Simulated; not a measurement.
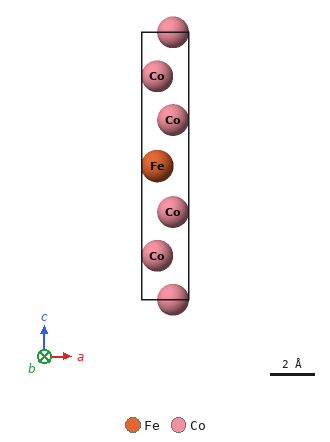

The starting structure (spheres-only view of the cell of the calculation, along the b axis). An atom can appear more than once, as a periodic image.

**Geometry relaxation, with input and output: FeCo₅ (part 1 of 3)**

The run: geometry relaxation of FeCo₅ (6 atoms in the cell). Method and program: DFT PBE, scalar-relativistic, plane waves, PAW, spin-polarised.

The structure was made by a generator, so it may or may not be a known phase. Figures and captions count atoms from 1; the log counts them from 0 in places.

## The input
```yaml
crystal:
  lattice:
    - [2.4952799593, 0.0, 0.0]
    - [-1.2476399796, 2.1609758343, 0.0]
    - [0.0, 0.0, 12.2586824383]
  atoms:
    - { symbol: Fe, position: [0.3333333333, 0.6666666667, 0.5], spin: 2.71 }
    - { symbol: Co, position: [0.3333333333, 0.6666666667, 0.8354285588], spin: 1.85 }
    - { symbol: Co, position: [0.3333333333, 0.6666666667, 0.1645714412], spin: 1.85 }
    - { symbol: Co, position: [0.6666666667, 0.3333333333, 0.0], spin: 1.84 }
    - { symbol: Co, position: [0.6666666667, 0.3333333333, 0.3279888313], spin: 1.87 }
    - { symbol: Co, position: [0.6666666667, 0.3333333333, 0.6720111687], spin: 1.87 }
basis:
  ecutwfc: 420
kpoints:
  mp_grid: { grid: [18, 18, 4] }
hamiltonian:
  xc: pbe
scf:
  occupations: { method: gaussian, width: 0.2 }
output:
  forces: true
  stress: true
  eigenvalues: true
  populations: true
magnetization:
  spin_polarized: true
relax:
  adjacent_minimum: "off"
  f_tol: 0.001
  max_steps: 60
  cell: { stress_tol: 0.01 }
```

Run on 4 threads of Arm Neoverse V1, 24 GiB of memory available, shared host.

Launched with:
```bash
dft run input.yaml --threads 4 --pin off --max-ram 8192MiB --backend cpu --events-out ev --progress --plain --runs-dir out
```

## Log
```
Engine: dft, aarch64-unknown-linux-gnu
Pseudopotentials: kind: paw
Pseudopotential: Fe, paw, valence charge 16, recommended cutoff 420 eV (normal), Fe.paw
Pseudopotential: Co, paw, valence charge 17, recommended cutoff 420 eV (normal), Co.paw
Functional definition: PBE
  parameter kappa = 0.804
  parameter beta = 0.06672455060314922
  exchange = pbe_x(kappa = kappa, mu = beta*pi^2/3)
  correlation = pbe_c(beta = beta)
Crystal: 6 atoms, lattice volume = 66.102 Å³
Basis set: ecut = 420 eV, 1259 PW (Γ), exchange–correlation on 36×36×180 points (8 copies of the dense FFT grid, shifted against one another)
Bands: 68, of which v1, the nominal top of the filled ones, is band 51 counted from 1 (50 counted from 0)
Symmetry: 12 space group operations
Space group: P-6m2 (ITA 187), of the structure as read, at distance tolerance 4.0e-5 Å
Magnetic group: BNS 187.209 (UNI 1439), of the structure as read, at distance tolerance 4.0e-5 Å
k-points: 111 of 1296 (time reversal used)
Non-local potential: Fe, projectors of the file, l = 0: 3, l = 1: 2, l = 2: 3, l = 3: 1
Non-local potential: Co, projectors of the file, l = 0: 3, l = 1: 2, l = 2: 3, l = 3: 1
PAW form: soft (Blöchl's): semilocal exchange-correlation on the pseudo side does not see the compensation charge
PAW one-centre angular grid: Fe, 590 points (default); XC on 64 Gauss nodes
PAW one-centre angular grid: Co, 590 points (default); XC on 64 Gauss nodes
Initial density: superposition of atomic densities (chi_scale 0.1, normalization cell)
Starting moments: Σ|m| = 11.99 μB on 6 of 6 sites
Initial wavefunctions: pseudopotential atomic-orbital guess
Functional: x = pbe(κ = 0.804, μ = 0.2195149727645171), c = pbe(β = 0.06672455060314922)
SCF iter   1: F=—  HF=-30109.409984 eV  |F-HF|=—  |Δ(HF+E_count)|=         —  Δρ=9.13e-2 (↑4.28e-2 ↓9.13e-2)  dr2=6.91e0  dr2_m=4.64e-1  M=10.984 μB ∫|m|=11.401 μB  β_m=0.30  ethr=3.10e-3  ⟨swp⟩=5.2  Hψ=46186  notcnv=0  defer=261
Mixer restart at iter 1: flushing history
preconditioner: auto → Kerker (q_TF=auto, 2.928 Å⁻¹)  [metal: Δε(μ)=0.002 eV  Ē_g=8.544 eV  σ=0.200 eV  W_gap=0.01  n_scr=16 (ndim 8)  ℏωp=33.2 eV  f_vac=0.000  D(μ)=5.98/eV (n_scr^D=80)]
spin=Collinear: Kerker preconditioning applied to the charge; magnetization (m = ρ↑ − ρ↓) channel mixes plain (no charge-response kernel on spin).
SCF iter   2: F=—  HF=-30107.316798 eV  |F-HF|=—  |Δ(HF+E_count)|=    2.09e0  Δρ=3.83e-2 (↑1.55e-2 ↓3.83e-2)  dr2=5.26e-1  dr2_m=3.64e-1  M=11.041 μB ∫|m|=11.570 μB  β_m=0.36  ethr=3.10e-3  ⟨swp⟩=2.2  Hψ=24359  notcnv=0  defer=1369
SCF iter   3: F=—  HF=-30109.002423 eV  |F-HF|=—  |Δ(HF+E_count)|=    1.69e0  Δρ=1.99e-2 (↑1.99e-2 ↓1.09e-2)  dr2=4.71e-2  dr2_m=1.23e-1  M=10.924 μB ∫|m|=11.595 μB  β_m=0.58  ethr=5.20e-4  ⟨swp⟩=1.8  Hψ=17990  notcnv=0  defer=1369
SCF iter   4: F=—  HF=-30110.708479 eV  |F-HF|=—  |Δ(HF+E_count)|=         —  Δρ=1.41e-2 (↑1.26e-2 ↓1.41e-2)  dr2=2.94e-1  dr2_m=9.52e-3  M=10.621 μB ∫|m|=11.434 μB  β_m=0.58  ethr=4.66e-5  ⟨swp⟩=2.0  Hψ=28984  notcnv=0  defer=1382
SCF iter   5: F=—  HF=-30110.961391 eV  |F-HF|=—  |Δ(HF+E_count)|=   2.53e-1  Δρ=1.04e-2 (↑1.04e-2 ↓8.52e-3)  dr2=1.34e-1  dr2_m=8.06e-3  M=10.580 μB ∫|m|=11.429 μB  β_m=0.65  ethr=4.66e-5  ⟨swp⟩=2.4  Hψ=25898  notcnv=0  defer=1383
SCF iter   6: F=—  HF=-30111.060507 eV  |F-HF|=—  |Δ(HF+E_count)|=   9.91e-2  Δρ=6.13e-3 (↑6.13e-3 ↓5.91e-3)  dr2=8.02e-2  dr2_m=8.93e-4  M=10.518 μB ∫|m|=11.389 μB  β_m=0.66  ethr=4.66e-5  ⟨swp⟩=2.0  Hψ=24527  notcnv=0  defer=1369
SCF iter   7: F=—  HF=-30111.111211 eV  |F-HF|=—  |Δ(HF+E_count)|=   5.07e-2  Δρ=1.50e-3 (↑1.50e-3 ↓1.43e-3)  dr2=1.91e-3  dr2_m=8.58e-4  M=10.472 μB ∫|m|=11.375 μB  β_m=0.83  ethr=4.66e-5  ⟨swp⟩=2.0  Hψ=22094  notcnv=0  defer=1461
SCF iter   8: F=—  HF=-30111.111882 eV  |F-HF|=—  |Δ(HF+E_count)|=   6.71e-4  Δρ=1.31e-3 (↑1.16e-3 ↓1.31e-3)  dr2=2.78e-3  dr2_m=4.93e-5  M=10.471 μB ∫|m|=11.382 μB  β_m=0.87  ethr=1.89e-6  ⟨swp⟩=2.0  Hψ=21301  notcnv=0  defer=1449
SCF iter   9: F=—  HF=-30111.112838 eV  |F-HF|=—  |Δ(HF+E_count)|=   9.56e-4  Δρ=9.71e-4 (↑7.55e-4 ↓9.71e-4)  dr2=1.55e-3  dr2_m=1.28e-5  M=10.460 μB ∫|m|=11.376 μB  β_m=0.65  ethr=1.89e-6  ⟨swp⟩=2.1  Hψ=24655  notcnv=0  defer=1461
SCF iter  10: F=—  HF=-30111.112727 eV  |F-HF|=—  |Δ(HF+E_count)|=   1.11e-4  Δρ=2.69e-4 (↑1.43e-4 ↓2.69e-4)  dr2=9.78e-5  dr2_m=8.15e-6  M=10.457 μB ∫|m|=11.375 μB  β_m=0.73  ethr=1.53e-6  ⟨swp⟩=2.0  Hψ=20031  notcnv=0  defer=1467
SCF iter  11: F=—  HF=-30111.112740 eV  |F-HF|=—  |Δ(HF+E_count)|=   1.38e-5  Δρ=1.89e-4 (↑9.23e-5 ↓1.89e-4)  dr2=8.64e-5  dr2_m=2.49e-6  M=10.456 μB ∫|m|=11.374 μB  β_m=0.87  ethr=9.68e-8  ⟨swp⟩=1.8  Hψ=17932  notcnv=0  defer=1466
SCF iter  12: F=—  HF=-30111.112749 eV  |F-HF|=—  |Δ(HF+E_count)|=   8.85e-6  Δρ=9.71e-5 (↑4.51e-5 ↓9.71e-5)  dr2=2.18e-5  dr2_m=6.90e-7  M=10.457 μB ∫|m|=11.375 μB  β_m=0.93  ethr=8.56e-8  ⟨swp⟩=1.0  Hψ=15118  notcnv=0  defer=1465
SCF iter  13: F=—  HF=-30111.112751 eV  |F-HF|=—  |Δ(HF+E_count)|=   1.38e-6  Δρ=7.73e-5 (↑5.54e-5 ↓7.73e-5)  dr2=1.12e-5  dr2_m=1.12e-7  M=10.457 μB ∫|m|=11.375 μB  β_m=0.67  ethr=2.16e-8  ⟨swp⟩=2.0  Hψ=19504  notcnv=0  defer=1465
SCF iter  14: F=—  HF=-30111.112750 eV  |F-HF|=—  |Δ(HF+E_count)|=   9.43e-7  Δρ=1.07e-5 (↑1.07e-5 ↓1.07e-5)  dr2=1.97e-7  dr2_m=2.07e-8  M=10.457 μB ∫|m|=11.375 μB  β_m=0.76  ethr=1.11e-8  ⟨swp⟩=2.0  Hψ=19147  notcnv=0  defer=1465
SCF iter  15: F=—  HF=-30121.400957 eV  |F-HF|=—  |Δ(HF+E_count)|=         —  Δρ=4.17e-1 (↑4.17e-1 ↓4.07e-1)  dr2=7.01e-2  dr2_m=1.03e2  M=-3.374 μB ∫|m|=7.815 μB  β_m=1.00  ethr=1.95e-10  ⟨swp⟩=2.0  Hψ=20594  notcnv=0  defer=1465
Mixer restart at iter 15: flushing history
SCF iter  16: F=—  HF=-30110.953426 eV  |F-HF|=—  |Δ(HF+E_count)|=    1.04e1  Δρ=6.52e-2 (↑3.60e-2 ↓6.52e-2)  dr2=3.72e-1  dr2_m=1.55e0  M=-4.224 μB ∫|m|=9.132 μB  β_m=0.76  ethr=4.95e-5  ⟨swp⟩=3.7  Hψ=36315  notcnv=0  defer=1500
SCF iter  17: F=—  HF=-30110.947425 eV  |F-HF|=—  |Δ(HF+E_count)|=   6.00e-3  Δρ=4.47e-2 (↑4.47e-2 ↓1.67e-2)  dr2=3.09e-1  dr2_m=5.39e-1  M=-4.661 μB ∫|m|=9.481 μB  β_m=0.88  ethr=4.95e-5  ⟨swp⟩=2.0  Hψ=31113  notcnv=0  defer=1641
SCF iter  18: F=—  HF=-30111.077738 eV  |F-HF|=—  |Δ(HF+E_count)|=   1.30e-1  Δρ=4.93e-2 (↑1.75e-2 ↓4.93e-2)  dr2=5.41e-1  dr2_m=5.84e-1  M=-5.328 μB ∫|m|=9.960 μB  β_m=0.54  ethr=4.95e-5  ⟨swp⟩=2.7  Hψ=31125  notcnv=0  defer=1561
SCF iter  19: F=—  HF=-30110.881821 eV  |F-HF|=—  |Δ(HF+E_count)|=   1.96e-1  Δρ=1.50e-2 (↑1.50e-2 ↓1.06e-2)  dr2=1.34e-1  dr2_m=6.78e-2  M=-5.676 μB ∫|m|=10.112 μB  β_m=0.86  ethr=4.95e-5  ⟨swp⟩=2.0  Hψ=30993  notcnv=0  defer=1641
SCF iter  20: F=—  HF=-30110.941675 eV  |F-HF|=—  |Δ(HF+E_count)|=   5.99e-2  Δρ=2.21e-2 (↑2.21e-2 ↓1.20e-2)  dr2=1.79e-1  dr2_m=1.10e-1  M=-6.103 μB ∫|m|=9.972 μB  β_m=0.73  ethr=4.95e-5  ⟨swp⟩=2.0  Hψ=28551  notcnv=0  defer=1641
SCF iter  21: F=—  HF=-30110.879059 eV  |F-HF|=—  |Δ(HF+E_count)|=   6.26e-2  Δρ=6.31e-3 (↑6.31e-3 ↓4.69e-3)  dr2=4.66e-3  dr2_m=1.68e-2  M=-6.069 μB ∫|m|=9.979 μB  β_m=0.86  ethr=4.95e-5  ⟨swp⟩=2.0  Hψ=30066  notcnv=0  defer=1609
SCF iter  22: F=—  HF=-30110.881852 eV  |F-HF|=—  |Δ(HF+E_count)|=         —  Δρ=9.36e-3 (↑9.36e-3 ↓2.64e-3)  dr2=4.21e-2  dr2_m=1.81e-2  M=-6.224 μB ∫|m|=9.956 μB  ethr=4.61e-6  ⟨swp⟩=2.0  Hψ=26719  notcnv=0  defer=1586
Mixer restart at iter 22: flushing history
SCF iter  23: F=—  HF=-30111.112750 eV  |F-HF|=—  |Δ(HF+E_count)|=         —  Δρ=5.41e-5 (↑1.08e-5 ↓5.41e-5)  dr2=3.09e-6  dr2_m=3.24e-7  M=10.457 μB ∫|m|=11.375 μB  β_m=0.86  ethr=1.95e-10  ⟨swp⟩=3.3  Hψ=31322  notcnv=0  defer=1140
SCF iter  24: F=—  HF=-30111.112750 eV  |F-HF|=—  |Δ(HF+E_count)|=   3.12e-9  Δρ=7.09e-5 (↑4.74e-5 ↓7.09e-5)  dr2=5.51e-6  dr2_m=1.33e-7  M=10.458 μB ∫|m|=11.375 μB  β_m=0.61  ethr=1.95e-10  ⟨swp⟩=2.0  Hψ=29128  notcnv=0  defer=1123
SCF iter  25: F=—  HF=-30111.112750 eV  |F-HF|=—  |Δ(HF+E_count)|=   1.77e-7  Δρ=1.73e-5 (↑2.51e-6 ↓1.73e-5)  dr2=1.87e-7  dr2_m=4.37e-8  M=10.457 μB ∫|m|=11.375 μB  β_m=0.59  ethr=1.95e-10  ⟨swp⟩=2.0  Hψ=26684  notcnv=0  defer=1125
SCF iter  26: F=—  HF=-30111.112750 eV  |F-HF|=—  |Δ(HF+E_count)|=   3.72e-8  Δρ=1.42e-5 (↑2.07e-6 ↓1.42e-5)  dr2=1.58e-7  dr2_m=2.44e-8  M=10.457 μB ∫|m|=11.375 μB  β_m=0.75  ethr=1.85e-10  ⟨swp⟩=1.0  Hψ=15096  notcnv=0  defer=1125
SCF iter  27: F=—  HF=-30111.112750 eV  |F-HF|=—  |Δ(HF+E_count)|=   2.20e-8  Δρ=7.06e-6 (↑2.18e-6 ↓7.06e-6)  dr2=5.88e-8  dr2_m=6.31e-9  M=10.457 μB ∫|m|=11.375 μB  β_m=0.65  ethr=1.56e-10  ⟨swp⟩=1.2  Hψ=15213  notcnv=0  defer=1125
SCF iter  28: F=—  HF=-30111.112750 eV  |F-HF|=—  |Δ(HF+E_count)|=  5.09e-11  Δρ=5.70e-6 (↑7.90e-7 ↓5.70e-6)  dr2=3.69e-8  dr2_m=3.99e-9  M=10.457 μB ∫|m|=11.375 μB  β_m=0.64  ethr=5.83e-11  ⟨swp⟩=1.0  Hψ=15096  notcnv=0  defer=1125
SCF iter  29: F=-30111.112750 eV  HF=-30111.112750 eV  |F-HF|=8.59e-8  |Δ(HF+E_count)|=   3.54e-9  Δρ=8.95e-6 (↑1.95e-6 ↓8.95e-6)  dr2=9.36e-8  dr2_m=7.60e-9  M=10.457 μB ∫|m|=11.375 μB  ethr=3.65e-11  ⟨swp⟩=7.0  Hψ=53739  notcnv=0
SCF 1 converged in 29 iterations: F = -30111.112750 eV  dr2 = 9.36e-8
  greatest PAW one-centre occupation: 1.002 electrons in one spin orbital (limit 2), on the Fe atom at site 0 (counted from 0), in its partial waves of l = 1
relax step   1: F+E_penalty+E_count = -30111.11274958 eV  Δ(F+E_penalty+E_count) = +0.000e0 eV  max|allowed force component| = 2.105e-2 eV/Å  Δτ_max = 0.0000 Å  P = +0.075 GPa  Ω = 66.102 Å³  (29 SCF iters, dr2 threshold 1.00e-7 eV, accepted)
Crystal: 6 atoms, lattice volume = 66.112 Å³
Initial density: handed on by an earlier stage of this run
Starting moments: Σ|m| = 11.99 μB on 6 of 6 sites; this step starts from the density that it was given
Initial wavefunctions: those handed on with the density
iter 1 solved again at ethr=2.23e-8 eV; its pass at ethr=3.10e-3 eV (dr2=2.26e-5 eV) is discarded
```

The PBE cell relaxation behind this (6 atoms in its input) needed 4.8 min (wall time) on 4 threads of Arm Neoverse V1. The machine was shared, and the program was a development build.
